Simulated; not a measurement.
# Bands of SrH₂O₂ along high-symmetry lines

A single layer of SrH₂O₂ with a hexagonal cell, 4.3 Å from its lowest to its highest nuclei, with a = 3.911 Å in the plane. The plot shows bands taken from a PBE calculation by the program (a plane-wave cutoff of 420 eV and 8 × 8 × 1 k-points). Zero is the top of the valence band.

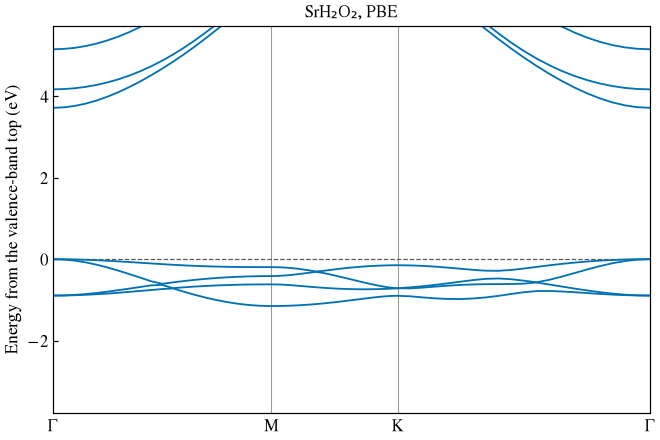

**Where on the path does the valence band peak?** At Γ.

**Where is the bottom of the conduction band?** At Γ.

**Is the gap on this path direct, and how large is it?** Direct, 3.72 eV.

PBE as a rule gives too small a gap, so the measured one is probably larger.

Run time: 1.8 s on 4 threads of Intel Xeon Platinum 8488C (Sapphire Rapids), shared host (SCF and bands, PBE, SrH2O2, 5 atoms, k-mesh 8×8×1, cutoff 420 eV).
